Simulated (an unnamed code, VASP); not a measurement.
**Cross-check of CdO (Monteponite) between VASP and the unnamed code**

One calculation is typed for both programs; each brings its own data sets and cutoff. How far apart do they land? The cell comes out of the VASP series on this material, whose earlier steps may have relaxed, scaled or displaced it; both programs get it as it stands.

Method: plane waves, with VASP 6.6.1 beside it; single point at PBEsol, in the unnamed code.

### Step 1. Set-up

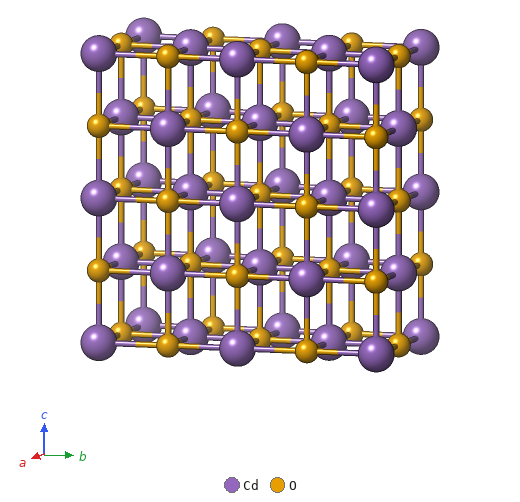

Start, viewed slightly off an axis; cadmium purple, oxygen orange. 1×2×2 cells are drawn. This picture shows the conventional cell, with its axes. Some periodic images of atoms are drawn too.

Structure file:

```xyz
2
Lattice="0.0000 2.3536 2.3536 2.3536 0.0000 2.3536 2.3536 2.3536 0.0000" Properties=species:S:1:pos:R:3 pbc="T T T"
Cd    0.0000    0.0000    0.0000
O     2.3536    2.3536    2.3536
```

### Step 2. VASP: single point, PBEsol

With cell and atoms fixed, the geometry can't cause a difference; cores, projectors, grids and the points listed under the comparison can.

Lines of VASP's logs that name or quote its potential files are left out.

INCAR reads:

```
SYSTEM = CdO
PREC = Accurate
ENCUT = 520
EDIFF = 1E-06
NELM = 100
ISMEAR = 0
SIGMA = 0.05
LREAL = .FALSE.
ALGO = Normal
GGA = PS
NBANDS = 15
LORBIT = 11
LWAVE = .FALSE.
LCHARG = .TRUE.
ISIF = 2
LELF = .TRUE.
LVHAR = .TRUE.
```

POSCAR reads:

```
CdO
1.0
    0.0000000000      2.3535824976      2.3535824976
    2.3535824976      0.0000000000      2.3535824976
    2.3535824976      2.3535824976      0.0000000000
Cd O
1 1
Direct
    0.0000000000      0.0000000000      0.0000000000
    0.5000000000      0.5000000000      0.5000000000
```

KPOINTS reads:

```
Automatic mesh
0
Gamma
8 8 8
0 0 0
```

Potentials, in the order of the species: Cd and O (PBE family, release 64).

Command:

```bash
$ mpirun -np 2 vasp_std
```

Numbers of over 12 decimals in the logs are rounded to 6 here.

Output:

```text
[banner, memory and clock lines left out]
running    2 mpi-ranks, on    1 nodes
 distrk:  each k-point on    2 cores,    1 groups
 distr:  one band on    1 cores,    2 groups

 POSCAR found type information on POSCAR CdO
 POSCAR found :  2 types and       2 ions
|                                                                             |
|               ----> ADVICE to this user running VASP <----                  |
|                                                                             |
|     You enforced a specific xc type in the INCAR file but a different       |
|     [... a line on the potential file left out ...]
|     I HOPE YOU KNOW WHAT YOU ARE DOING!                                     |
|                                                                             |

 LDA part: xc-table for (Slater+PW92), standard interpolation
|                                                                             |
|           W    W    AA    RRRRR   N    N  II  N    N   GGGG   !!!           |
|           W    W   A  A   R    R  NN   N  II  NN   N  G    G  !!!           |
|           W    W  A    A  R    R  N N  N  II  N N  N  G       !!!           |
|           W WW W  AAAAAA  RRRRR   N  N N  II  N  N N  G  GGG   !            |
|           WW  WW  A    A  R   R   N   NN  II  N   NN  G    G                |
|           W    W  A    A  R    R  N    N  II  N    N   GGGG   !!!           |
|                                                                             |
|     The number of bands has been changed from the values supplied in        |
|     The orbitals not found in the WAVECAR file will be initialized with     |
|     random numbers, which is usually adequate. For correlated               |
|     calculations, however, you should redo the groundstate calculation.     |
|     I found NBANDS = 15. Now, NBANDS = 16.                                  |
|                                                                             |

 POSCAR, INCAR and KPOINTS ok, starting setup
 FFT: planning ... GRIDC
 FFT: planning ... GRID_SOFT
 FFT: planning ... GRID
 WAVECAR not read
 entering main loop
       N       E                     dE             d eps       ncg     rms          rms(c)
DAV:   1     0.111181526834E+03    0.11118E+03   -0.10420E+04  1016   0.116E+03
DAV:   2    -0.689782334082E+01   -0.11808E+03   -0.10878E+03  1080   0.286E+02
DAV:   3    -0.100676779517E+02   -0.31699E+01   -0.31658E+01  1104   0.510E+01
DAV:   4    -0.100751162751E+02   -0.74383E-02   -0.74382E-02  1208   0.238E+00
DAV:   5    -0.100751379227E+02   -0.21648E-04   -0.21648E-04  1144   0.114E-01    0.988E+00
DAV:   6    -0.858082780876E+01    0.14943E+01   -0.42017E+00  1256   0.355E+01    0.896E+00
DAV:   7    -0.852971742662E+01    0.51110E-01   -0.56950E-01   968   0.718E+00    0.468E+00
DAV:   8    -0.850854399699E+01    0.21173E-01   -0.10627E-01   952   0.277E+00    0.631E-01
DAV:   9    -0.850497086196E+01    0.35731E-02   -0.69568E-03  1096   0.825E-01    0.135E-01
DAV:  10    -0.850493055768E+01    0.40304E-04   -0.10913E-03   976   0.306E-01    0.521E-02
DAV:  11    -0.850495299536E+01   -0.22438E-04   -0.35190E-05  1136   0.615E-02    0.117E-02
DAV:  12    -0.850495146191E+01    0.15335E-05   -0.41017E-06   984   0.295E-02    0.344E-03
DAV:  13    -0.850495135340E+01    0.10851E-06   -0.25316E-07   544   0.531E-03
   1 F= -.85049514E+01 E0= -.85048286E+01  d E =-.245489E-03
```

From OUTCAR (step 2):

```text
ion  position               nearest neighbor table
   1  0.000  0.000  0.000-   2 2.35   2 2.35   2 2.35   2 2.35   2 2.35   2 2.35
   2  0.500  0.500  0.500-   1 2.35   1 2.35   1 2.35   1 2.35   1 2.35   1 2.35

  LATTYP: Found a face centered cubic cell.
 ALAT       =     4.7071649952

 Subroutine GETGRP returns: Found 48 space group operations
 (whereof 48 operations were pure point group operations)

The static configuration has the point symmetry O_h .

 Found     29 irreducible k-points:

   k-points           NKPTS =     29   k-points in BZ     NKDIM =     29   number of bands    NBANDS=     16

   dimension x,y,z NGX =    28 NGY =   28 NGZ =   28
   dimension x,y,z NGXF=    56 NGYF=   56 NGZF=   56

   ENCUT  =  520.0 eV  38.22 Ry    6.18 a.u.   6.19  6.19  6.19*2*pi/ulx,y,z

   NELECT =      18.0000    total number of electrons

 k-points in reciprocal lattice and weights: Automatic mesh
   0.00000000  0.00000000  0.00000000       0.002
   0.12500000  0.00000000  0.00000000       0.016
   0.25000000  0.00000000  0.00000000       0.016
   0.37500000  0.00000000  0.00000000       0.016
   0.50000000  0.00000000  0.00000000       0.008
   0.12500000  0.12500000  0.00000000       0.012
   0.25000000  0.12500000  0.00000000       0.047
   0.37500000  0.12500000  0.00000000       0.047
   0.50000000  0.12500000  0.00000000       0.047
[...]
-0.37500000  0.50000000  0.12500000       0.023
  -0.25000000  0.50000000  0.25000000       0.012

 average (electrostatic) potential at core
       1 -37.6267       2 -72.0661

 E-fermi :   1.8761

 k-point     1 :       0.0000    0.0000    0.0000
  band No.  band energies     occupation
    ...
      6      -4.5142      2.00000
      7       0.4914      2.00000
      8       0.4914      2.00000
      9       0.4914      2.00000
     10       1.2924      2.00000
     11      16.5943      0.00000
     12      18.6814      0.00000
     13      18.6814      0.00000
     14      18.6814      0.00000
     15      19.8237      0.00000
    ...

 k-point     2 :       0.1250    0.0000    0.0000
  band No.  band energies     occupation
    ...
      5      -4.6023      2.00000
      6      -4.6023      2.00000
      7      -0.6866      2.00000
      8       0.7032      2.00000
      9       0.7032      2.00000
     10       2.6949      0.00000
     11      14.7534      0.00000
     12      17.4821      0.00000
     13      17.4821      0.00000
     14      18.0670      0.00000
    ...

 k-point     3 :       0.2500    0.0000    0.0000
  band No.  band energies     occupation
    ...
      5      -4.5083      2.00000
      6      -4.5083      2.00000
      7      -1.6451      2.00000
      8       1.1858      2.00000
      9       1.1858      2.00000
     10       4.3568      0.00000
     11      11.9123      0.00000
     12      15.5779      0.00000
     13      15.5779      0.00000
     14      18.3154      0.00000
    ...

  Total       -0.0029937     -0.0029937     -0.0029937     -0.0000000     -0.0000000     -0.0000000
  in kB       -0.1839517     -0.1839517     -0.1839517     -0.0000000     -0.0000000     -0.0000000
  external PRESSURE =      -0.1839517 kB  Pullay stress =       0.0000000 kB

  energy-cutoff  :      520.00
  volume of cell :       26.07
      direct lattice vectors                 reciprocal lattice vectors
     0.000000000  2.353582498  2.353582498    -0.212442096  0.212442096  0.212442096
     2.353582498  0.000000000  2.353582498     0.212442096 -0.212442096  0.212442096
     2.353582498  2.353582498  0.000000000     0.212442096  0.212442096 -0.212442096

 POSITION                                       TOTAL-FORCE (eV/Angst)
 -----------------------------------------------------------------------------------
      0.00000      0.00000      0.00000         0.000000      0.000000      0.000000
      2.35358      2.35358      2.35358        -0.000000     -0.000000     -0.000000
 -----------------------------------------------------------------------------------
    total drift:                                0.000000      0.000000      0.000000

  FREE ENERGIE OF THE ION-ELECTRON SYSTEM (eV)
  ---------------------------------------------------
  free  energy   TOTEN  =        -8.5049513534 eV

  energy  without entropy=       -8.5047058647  energy(sigma->0) =       -8.50482861

 total charge
# of ion       s       p       d       tot
------------------------------------------
    1        0.339   0.260   9.645  10.244
    2        1.570   3.333   0.000   4.903
--------------------------------------------------
tot          1.909   3.593   9.645  15.147

[... 3 further parts left out ...]
```

The run ends at a pressure of -0.02 GPa.

### Step 3. The unnamed code: single point, PBEsol

The unnamed code runs on its default PAW (the set named soft_2) files.

The same cell, functional, mesh and smearing now go to the unnamed code, which takes its cutoff from its data sets.

input.yaml reads:

```yaml
crystal:
  lattice:
    - [0.0, 2.3535824976, 2.3535824976]
    - [2.3535824976, 0.0, 2.3535824976]
    - [2.3535824976, 2.3535824976, 0.0]
  atoms:
    - { symbol: Cd, position: [0.0, 0.0, 0.0] }
    - { symbol: O, position: [0.5, 0.5, 0.5] }
hamiltonian:
  xc: pbesol
  pseudopotentials: { kind: paw }
kpoints:
  mp_grid: { grid: [8, 8, 8] }
scf:
  occupations: { method: gaussian, width: 0.05 }
  n_extra_bands: 4
output:
  forces: true
  stress: true
  eigenvalues: true
```

Command:

```bash
$ dft run input.yaml --threads 2 --pin off --max-ram 4608MiB --backend cpu --events-out ev --progress --plain --runs-dir out
```

Output:

```text
scf.n_extra_bands = 4 over 13 filled bands (N_el = 26.0): the run solves 17 bands
Engine: dft, aarch64-unknown-linux-gnu
Pseudopotentials: kind: paw
Pseudopotential: Cd, paw, valence charge 20, recommended cutoff 420 eV (normal), Cd.paw
Pseudopotential: O, paw, valence charge 6, recommended cutoff 420 eV (normal), O.paw
Functional definition: PBEsol
  exchange = pbesol_x
  correlation = pbesol_c
Crystal: 2 atoms, lattice volume = 26.075 Å³
Basis set: ecut = 420 eV, 531 PW (Γ), exchange–correlation on 48×48×48 points (8 copies of the dense FFT grid, shifted against one another)
Bands: 17, of which v1, the nominal top of the filled ones, is band 13 counted from 1 (12 counted from 0)
Symmetry: 48 space group operations
Space group: Fm-3m (ITA 225), of the structure as read, at distance tolerance 3.0e-5 Å
k-points: 29 of 512
Non-local potential: Cd, projectors of the file, l = 0: 3, l = 1: 2, l = 2: 2, l = 3: 1
Non-local potential: O, projectors of the file, l = 0: 2, l = 1: 2, l = 2: 1
PAW form: soft (Blöchl's): semilocal exchange-correlation on the pseudo side does not see the compensation charge
PAW frozen core: Cd, regenerated for the run's functional, and the local potential with it (the file was generated under x = pbe(κ = 0.804, μ = 0.219515), c = pbe(β = 0.066725))
PAW frozen core: O, regenerated for the run's functional, and the local potential with it (the file was generated under x = pbe(κ = 0.804, μ = 0.219515), c = pbe(β = 0.066725))
PAW one-centre angular grid: Cd, 590 points (default); XC on 64 Gauss nodes
PAW one-centre angular grid: O, 110 points (default); XC on 64 Gauss nodes
Initial density: superposition of atomic densities (neutral atoms: chi_scale 0, normalization atom), corrected by the library's trained network
Initial wavefunctions: pseudopotential atomic-orbital guess
Functional: x = pbesol(κ = 0.804, μ = 0.123457), c = pbesol(β = 0.046)
SCF iter   1: F=—  HF=-8744.499233 eV  |F-HF|=—  |Δ(HF+E_count)|=         —  Δρ=1.63e-2  dr2=5.91e-2  ethr=1.77e-3  ⟨swp⟩=5.1  Hψ=2189  notcnv=0
preconditioner: auto → none  [insulator: Δε(μ)=0.773 eV  Ē_g=15.204 eV  σ=0.050 eV  W_gap=0.88  n_scr=14 (ndim 8)  ℏωp=30.9 eV  f_vac=0.002  D(μ)=0.19/eV (n_scr^D=0)  ε∞_Penn≈5.1]
SCF iter   2: F=—  HF=-8744.485759 eV  |F-HF|=—  |Δ(HF+E_count)|=   1.35e-2  Δρ=5.25e-3  dr2=7.46e-3  ethr=2.27e-4  ⟨swp⟩=2.0  Hψ=838  notcnv=0
SCF iter   3: F=—  HF=-8744.484112 eV  |F-HF|=—  |Δ(HF+E_count)|=   1.65e-3  Δρ=9.85e-4  dr2=1.53e-4  ethr=2.87e-5  ⟨swp⟩=2.0  Hψ=674  notcnv=0
SCF iter   4: F=—  HF=-8744.484068 eV  |F-HF|=—  |Δ(HF+E_count)|=   4.41e-5  Δρ=3.00e-4  dr2=1.09e-5  ethr=5.88e-7  ⟨swp⟩=2.6  Hψ=871  notcnv=0
SCF iter   5: F=—  HF=-8744.484048 eV  |F-HF|=—  |Δ(HF+E_count)|=   2.00e-5  Δρ=2.12e-5  dr2=8.20e-8  ethr=4.19e-8  ⟨swp⟩=1.8  Hψ=645  notcnv=0
SCF iter   6: F=-8744.484048 eV  HF=-8744.484048 eV  |F-HF|=4.20e-10  |Δ(HF+E_count)|=   2.62e-9  Δρ=2.18e-6  dr2=3.22e-10  ethr=3.15e-10  ⟨swp⟩=2.0  Hψ=1738  notcnv=0
SCF 1 converged in 6 iterations: F = -8744.484048 eV  dr2 = 3.22e-10
  greatest PAW one-centre occupation: 1.000 electrons in one spin orbital (limit 2), on the Cd atom at site 0 (counted from 0), in its partial waves of l = 0
SCF converged after 6 iterations
Free energy (F): -8744.484048 eV
Harris-Foulkes:  -8744.484048 eV  (|F-HF|=4.20e-10)
Internal energy: -8744.483805 eV  (E = F + TS)
E sigma→0 (E₀):  -8744.483926 eV
Entropy (-TS):   -0.000244 eV (-0.122 meV/atom)
Fermi energy:    12.475489 eV
--- Per-component energies (eV) ---
  E_band       = -357.092919
  E_kinetic    = 678.538742
  E_local      = -3044.034049  (includes V_loc(G=0)·N_el)
  E_nonlocal   = 87.197780
  E_hartree    = 1406.497796
  E_xc         = -247.698548
  E_vxc        = -313.757076  (∫ρ·V_xc dr)
  E_paw        = -4167.772998  (= ΣΔE_a)
  E_vpaw       = -578.036371  (= ΣTr[D̂ρ^β])
  E_aug_tail   = 0.002375  (compensation charges beyond the density's cutoff)
  E_ewald      = -3457.592152
  E_core_change = 0.377248  (= ΣΔE_core)
  E_smearing   = -0.000244  (= −TS)
  E_closure    = 0.000000  (closes the sum)
  Σ components = -8744.484048   (vs F -8744.484048, Δ=0.00e0)
--- Forces (eV/Å), atoms counted from 1 ---
  atom   1  Cd    -0.00000000     0.00000000     0.00000000
  atom   2  O      0.00000000    -0.00000000    -0.00000000
  max |Σ_I F_I| component: 1.69e-29 eV/Å
--- Stress (GPa, compression-positive) ---
       -1.517731       0.000000      -0.000000
       -0.000000      -1.517731      -0.000000
       -0.000000      -0.000000      -1.517731
  P = ⅓ Tr σ = -1.5177 GPa (-15.177 kbar)
--- Band table (eV; the first three rows and the last of 29) ---
  k-point 0: bands = [... 9 lower, 6.0868, 11.0599, 11.0599, 11.0599, 11.9095, 26.7318, 29.2856, 29.2856]
  k-point 1: bands = [... 9 lower, 5.9986, 9.9016, 11.2764, 11.2764, 13.2991, 25.2028, 28.0657, 28.0657]
  k-point 2: bands = [... 9 lower, 6.0934, 8.9520, 11.7700, 11.7700, 14.9668, 22.4610, 26.1377, 26.1377]
  k-point 28: bands = [... 9 lower, 6.6842, 9.4197, 9.4197, 10.5412, 18.3352, 21.1991, 21.1991, 23.0231]
```

Run time: 0.49 s. Hardware: 2 threads of Arm Neoverse V2, shared host; peak memory 0.25 GiB; 0.82 s of CPU time.

The run ends at a pressure of -1.52 GPa.

### Step 4. Side by side

Known differences besides the PAW data sets themselves: the data sets hold 26 valence electrons in the unnamed code (default PAW (the set named soft_2) files) and 18 in VASP; the cutoff is 420 eV in the unnamed code and 520 eV in VASP; the unnamed code makes its cores anew for this functional, VASP keeps those of its PBE data sets; VASP leaves aspherical gradient terms in its spheres out (LASPH is not set), the unnamed code keeps them. Total energies have different zeros and are not compared.

The two programs side by side:

| quantity | unnamed code | VASP | difference |
| --- | --- | --- | --- |
| pressure (GPa) | -1.52 | -0.02 | -1.50 |

The unnamed code's pressure holds a Pulay correction of 0.52 GPa; VASP's holds none.

### Step 5. Looking for the cause

The difference is large enough to ask for its cause, so further runs change the set-up of one program at a time, as the table lists.

| run | difference in pressure (GPa) |
| --- | --- |
| as above | -1.5 |
| cores kept as stored, as VASP does, whose cores stay as stored | -1.5 |
| unnamed code's all-electron LAPW method | -1.5 |
| unnamed code's larger PAW set (cutoff 900 eV) | -1.5 |
| norm-conserving potentials (cutoff 1388 eV) | -1.4 |

Wall times of the further runs, in the table's order: the unnamed code 0.57 s, the unnamed code 3.6 s, the unnamed code 1.4 s and the unnamed code 1.5 s, on 2 threads of Arm Neoverse V2, shared host.

### Step 6. What came out

```
difference in pressure (single point, PBEsol) : -1.5 GPa
```

In words: The difference in pressure is -1.5 GPa (single point, PBEsol), beyond the 1 GPa picked in this series as the mark of a large difference. For single point, PBEsol: no further run halves the difference in pressure; only the unnamed code's side was varied, and the unnamed code's runs with other potentials lie closer to each other than to VASP, which for this quantity points to VASP's side; this was not tested here. The all-electron run, which needs no data set, lies 1.5 GPa from VASP and 0.018 GPa from the unnamed code's PAW result, so it sides with the unnamed code. How closely two codes agree says nothing of how well the functional describes the real material.

[Lines on the potential files, build, host, timing and source positions are cut from VASP's logs without a mark.]

[Logs are printed without paths, hosts, clocks, repeated set-up lines and the standing remarks that a program may print on its own settings, such as how far it seeks lower states.]

[Hosts, paths, dates, database ids (printed as entryN), source tags and the programs' standing remarks are cut or masked in the printed files.]
